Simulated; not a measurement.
# Ti2C: convergence and cost, part 2 of 2

Aim, for Ti2C: sweep the mixing preconditioner, then see how the SCF method moves the results.

DFT PBE, scalar-relativistic, plane waves, PAW. The steps go on from the part before.

## 7. What the mixing preconditioner changes

Each run starts from the atoms' densities, without the program's better default start.

```tsv
mixing preconditioner	converged	SCF cycles	energy above the lowest (meV/atom)	CPU time
kerker	yes	9	0.00	24 s
kerker-dos	yes	9	0.00	25 s
ldos	yes	9	0.00	30 s
local-kerker	yes	7	0.00	24 s
```

CPU times come from a shared host, so they are rough.

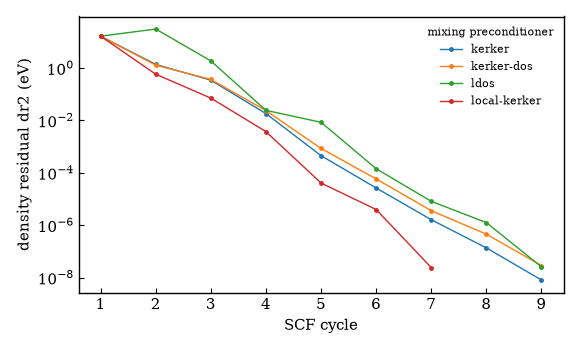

Density residual by cycle (the first 60 at most).

## 8. SCF method set to broyden

input.yaml reads:

```yaml
crystal:
  lattice:
    - [1.540698181, 0.8895225095, 4.8137698526]
    - [-1.540698181, 0.8895225095, 4.8137698526]
    - [0.0, -1.779045019, 4.8137698526]
  atoms:
    - { symbol: Ti, position: [0.24549783, 0.24549783, 0.24549783] }
    - { symbol: Ti, position: [0.75450217, 0.75450217, 0.75450217] }
    - { symbol: C, position: [0.5, 0.5, 0.5] }
basis:
  ecutwfc: 420
kpoints:
  mp_grid: { grid: [18, 18, 18] }
hamiltonian:
  xc: pbe
scf:
  occupations: { method: gaussian, width: 0.1 }
  mixing: { algorithm: broyden }
  max_iter: 120
  lower_state_search: "off"
  initial_density: { chi_scale: 0, normalization: atom }
output:
  forces: true
  stress: true
  eigenvalues: true
```

Started as:

```sh
$ dft run input.yaml --threads 1 --pin off --max-ram 2560MiB --backend cpu --events-out ev --progress --plain --runs-dir out
```

Log (excerpt; [...] marks lines left out):

```text
Warning: RAYON_NUM_THREADS=1 ignored (pool sized by the plan → 1); use --threads N
[...]
Pseudopotentials: kind: paw
Pseudopotential: Ti, paw, valence charge 12, recommended cutoff 420 eV (normal), Ti.paw
Pseudopotential: C, paw, valence charge 4, recommended cutoff 420 eV (normal), C.paw
Functional definition: PBE
[...]
Crystal: 3 atoms, lattice volume = 39.583 Å³
Basis set: ecut = 420 eV, 785 PW (Γ), FFT grids on a1−a3, a2−a3, a3, exchange–correlation on 48×48×72 points (8 copies of the dense FFT grid, shifted against one another)
Bands: 18, of which v1, the nominal top of the filled ones, is band 14 counted from 1 (13 counted from 0)
Symmetry: 12 space group operations
Space group: R-3m (ITA 166), of the structure as read, at distance tolerance 3.4e-5 Å
k-points: 580 of 5832
[...]
Stability not checked: this state was not tested for a lower state beside it, because the mixer in use, unlike msr1, does not test its closes by its own steps (another_mixer; see scf.mixing.algorithm and scf.lower_state_search)
Free energy (F): -5252.237267 eV
[...]
E sigma→0 (E₀):  -5252.232385 eV
Entropy (-TS):   -0.009763 eV (-3.254 meV/atom)
Fermi energy:    13.305961 eV
[...]
--- Forces (eV/Å), atoms counted from 1 ---
  atom   1  Ti     0.00000000    -0.00000000     0.00301403
  atom   2  Ti     0.00000000     0.00000000    -0.00301403
  atom   3  C     -0.00000000     0.00000000     0.00000000
[...]
--- Stress (GPa, compression-positive) ---
        0.463591       0.000000       0.000000
        0.000000       0.463591      -0.000000
       -0.000000      -0.000000       0.733294
  P = ⅓ Tr σ = 0.5535 GPa (5.535 kbar)
--- Band table (eV; the first three rows and the last of 580) ---
  k-point 0: bands = ["-43.4278", "-43.3270", "-20.0120", "-19.4952", "-19.4952", "-19.4496", "-19.4191", "-19.4191", "1.9077", "8.4502", "10.7390", "10.7390", "11.2390", "13.7828", "13.7828", "14.3015", "15.2226", "15.2226"]
[...]
```

Wall time 30 s (1 thread of Arm Neoverse V1, shared host); peak memory 0.56 GiB.

Read-out: -1750.7441 eV/atom at zero smearing, pressure 0.55 GPa, largest force 0.003 eV/Å and no gap on the mesh.

## 9. SCF method: msr1

Changes to input.yaml since step 8:

```diff
@@ -17,3 +17,3 @@
   occupations: { method: gaussian, width: 0.1 }
-  mixing: { algorithm: broyden }
+  mixing: { algorithm: msr1 }
   max_iter: 120
```

Started as:

```sh
$ dft run input.yaml --threads 1 --pin off --max-ram 2560MiB --backend cpu --events-out ev --progress --plain --runs-dir out
```

Log (excerpt; [...] marks lines left out):

```text
Warning: RAYON_NUM_THREADS=1 ignored (pool sized by the plan → 1); use --threads N
[...]
[... 4 set-up lines as earlier in the session ...]
[...]
Crystal: 3 atoms, lattice volume = 39.583 Å³
Basis set: ecut = 420 eV, 785 PW (Γ), FFT grids on a1−a3, a2−a3, a3, exchange–correlation on 48×48×72 points (8 copies of the dense FFT grid, shifted against one another)
Bands: 18, of which v1, the nominal top of the filled ones, is band 14 counted from 1 (13 counted from 0)
[... 2 set-up lines as earlier in the session ...]
k-points: 580 of 5832
[...]
SCF iter   1: F=—  HF=-5255.944383 eV  |F-HF|=—  |Δ(HF+E_count)|=         —  Δρ=1.54e-1  dr2=1.65e1  ethr=3.10e-3  ⟨swp⟩=4.2  Hψ=40569  notcnv=0
[...]
SCF iter   9: F=-5252.237267 eV  HF=-5252.237267 eV  |F-HF|=4.87e-9  |Δ(HF+E_count)|=   4.22e-9  Δρ=3.25e-6  dr2=8.10e-9  ethr=3.57e-10  ⟨swp⟩=4.4  Hψ=33668  notcnv=0
[...]
SCF converged after 9 iterations
Free energy (F): -5252.237267 eV
[...]
E sigma→0 (E₀):  -5252.232385 eV
Entropy (-TS):   -0.009763 eV (-3.254 meV/atom)
Fermi energy:    13.305971 eV
[...]
--- Forces (eV/Å), atoms counted from 1 ---
  atom   1  Ti     0.00000000    -0.00000000     0.00323349
  atom   2  Ti     0.00000000     0.00000000    -0.00323349
  atom   3  C     -0.00000000     0.00000000    -0.00000000
[...]
--- Stress (GPa, compression-positive) ---
        0.464256       0.000000       0.000000
        0.000000       0.464256      -0.000000
        0.000000      -0.000000       0.733982
  P = ⅓ Tr σ = 0.5542 GPa (5.542 kbar)
--- Band table (eV; the first three rows and the last of 580) ---
  k-point 0: bands = ["-43.4278", "-43.3270", "-20.0120", "-19.4952", "-19.4952", "-19.4496", "-19.4191", "-19.4191", "1.9078", "8.4502", "10.7391", "10.7391", "11.2390", "13.7828", "13.7828", "14.3015", "15.2226", "15.2226"]
[...]
```

It took 27 s on 1 thread of Arm Neoverse V1, shared host; peak memory 0.56 GiB.

Result: -1750.7441 eV/atom at zero smearing, pressure 0.55 GPa, largest force 0.003 eV/Å and no gap on the mesh.

## 10. SCF method: direct-min

Changes to input.yaml since step 9:

```diff
@@ -17,6 +17,3 @@
   occupations: { method: gaussian, width: 0.1 }
-  mixing: { algorithm: msr1 }
-  max_iter: 120
-  lower_state_search: "off"
-  initial_density: { chi_scale: 0, normalization: atom }
+  algorithm: direct_min
 output:
```

Started as:

```sh
$ dft run input.yaml --threads 1 --pin off --max-ram 2560MiB --backend cpu --events-out ev --progress --plain --runs-dir out
```

Log (excerpt; [...] marks lines left out):

```text
Warning: RAYON_NUM_THREADS=1 ignored (pool sized by the plan → 1); use --threads N
[...]
[... 4 set-up lines as earlier in the session ...]
[...]
Crystal: 3 atoms, lattice volume = 39.583 Å³
Basis set: ecut = 420 eV, 785 PW (Γ), FFT grids on a1−a3, a2−a3, a3, exchange–correlation on 48×48×72 points (8 copies of the dense FFT grid, shifted against one another)
Bands: 18, of which v1, the nominal top of the filled ones, is band 14 counted from 1 (13 counted from 0)
[... 2 set-up lines as earlier in the session ...]
k-points: 580 of 5832
[...]
SCF converged after 6 iterations
Stability not checked: this state was not tested for a lower state beside it, because a direct minimisation reached the state, and no test of it is asked (direct_minimisation; see scf.lower_state_search)
Free energy (F): -5252.237267 eV
[...]
E sigma→0 (E₀):  -5252.232385 eV
Entropy (-TS):   -0.009763 eV (-3.254 meV/atom)
Fermi energy:    13.305928 eV
[...]
--- Forces (eV/Å), atoms counted from 1 ---
  atom   1  Ti     0.00000000    -0.00000000     0.00305618
  atom   2  Ti     0.00000000     0.00000000    -0.00305618
  atom   3  C     -0.00000000     0.00000000     0.00000000
[...]
--- Stress (GPa, compression-positive) ---
        0.464271      -0.000000       0.000000
        0.000000       0.464271      -0.000000
        0.000000      -0.000000       0.733529
  P = ⅓ Tr σ = 0.5540 GPa (5.540 kbar)
--- Band table (eV; the first three rows and the last of 580) ---
  k-point 0: bands = ["-43.4279", "-43.3271", "-20.0121", "-19.4953", "-19.4953", "-19.4497", "-19.4192", "-19.4192", "1.9077", "8.4502", "10.7390", "10.7390", "11.2391", "13.7827", "13.7827", "14.3014", "15.2225", "15.2225"]
[...]
```

It took 83 s on 1 thread of Arm Neoverse V1, shared host; peak memory 1.1 GiB.

This run gives -1750.7441 eV/atom at zero smearing, pressure 0.55 GPa, largest force 0.003 eV/Å and no gap on the mesh.

## 11. SCF method set to davidson

Changes to input.yaml since step 10:

```diff
@@ -17,3 +17,3 @@
   occupations: { method: gaussian, width: 0.1 }
-  algorithm: direct_min
+  eigensolver: { kind: davidson }
 output:
```

Started as:

```sh
$ dft run input.yaml --threads 1 --pin off --max-ram 2560MiB --backend cpu --events-out ev --progress --plain --runs-dir out
```

Log (excerpt; [...] marks lines left out):

```text
Warning: RAYON_NUM_THREADS=1 ignored (pool sized by the plan → 1); use --threads N
[...]
[... 4 set-up lines as earlier in the session ...]
[...]
Crystal: 3 atoms, lattice volume = 39.583 Å³
Basis set: ecut = 420 eV, 785 PW (Γ), FFT grids on a1−a3, a2−a3, a3, exchange–correlation on 48×48×72 points (8 copies of the dense FFT grid, shifted against one another)
Bands: 18, of which v1, the nominal top of the filled ones, is band 14 counted from 1 (13 counted from 0)
[... 2 set-up lines as earlier in the session ...]
k-points: 580 of 5832
[...]
SCF iter   1: F=—  HF=-5252.243969 eV  |F-HF|=—  |Δ(HF+E_count)|=         —  Δρ=7.47e-3  dr2=3.03e-2  ethr=1.77e-3  ⟨swp⟩=4.8  Hψ=41469  notcnv=0
[...]
SCF iter   8: F=-5252.237267 eV  HF=-5252.237267 eV  |F-HF|=3.01e-8  |Δ(HF+E_count)|=   2.04e-8  Δρ=8.20e-6  dr2=3.76e-8  ethr=6.32e-10  ⟨swp⟩=4.8  Hψ=30534  notcnv=0
[...]
SCF converged after 8 iterations
Free energy (F): -5252.237267 eV
[...]
E sigma→0 (E₀):  -5252.232385 eV
Entropy (-TS):   -0.009763 eV (-3.254 meV/atom)
Fermi energy:    13.306014 eV
[...]
--- Forces (eV/Å), atoms counted from 1 ---
  atom   1  Ti     0.00000000    -0.00000000     0.00292687
  atom   2  Ti     0.00000000     0.00000000    -0.00292687
  atom   3  C      0.00000000     0.00000000     0.00000000
[...]
--- Stress (GPa, compression-positive) ---
        0.463525       0.000000       0.000000
        0.000000       0.463525      -0.000000
        0.000000      -0.000000       0.732902
  P = ⅓ Tr σ = 0.5533 GPa (5.533 kbar)
--- Band table (eV; the first three rows and the last of 580) ---
  k-point 0: bands = ["-43.4277", "-43.3269", "-20.0119", "-19.4951", "-19.4951", "-19.4495", "-19.4190", "-19.4190", "1.9077", "8.4502", "10.7390", "10.7390", "11.2391", "13.7829", "13.7829", "14.3016", "15.2227", "15.2227"]
[...]
```

Run time: 36 s. Hardware: 1 thread of Arm Neoverse V1, shared host; peak memory 0.49 GiB.

Result: -1750.7441 eV/atom at zero smearing, pressure 0.55 GPa, largest force 0.003 eV/Å and no gap on the mesh.

## 12. What the SCF method changes

Broyden and MSR1 are mixers and start from plain atomic densities here; direct minimisation and the Davidson eigensolver start from the program's default start, so the two pairs are not like for like.

```tsv
SCF method	converged	SCF cycles	energy above the lowest (meV/atom)	CPU time
broyden	yes	11	0.00	30 s
msr1	yes	9	0.00	27 s
direct-min	yes	6	0.00	83 s
davidson	yes	8	0.00	36 s
```

CPU times come from a shared host, so they are rough.

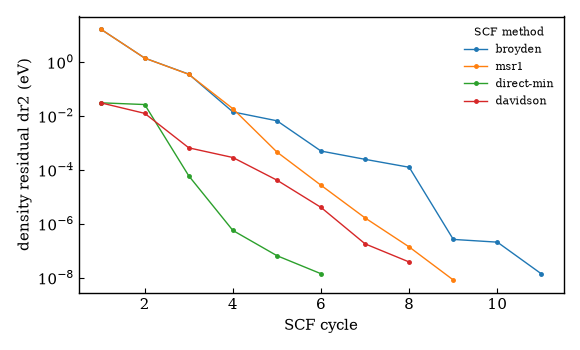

Density residual by cycle (the first 60 at most).

## 13. Outcome

This closing draws on all 2 parts.

```
                            quantity                value
fewest cycles, mixing preconditioner  7 with local-kerker
           fewest cycles, SCF method    6 with direct-min
```

**Reading.** Cycles by mixing preconditioner: 7 for local-kerker, up to 9 for kerker, kerker-dos and ldos. All converged runs end on the same energy: here the setting changes the path, not the answer. For the SCF method, the fewest cycles, 6, come with direct-min; the most, 11, with broyden. Cycles differ in cost: the least time, 27 s, goes to msr1, and the two pairs had different starts. The converged energies agree, as they must where the state is the same.
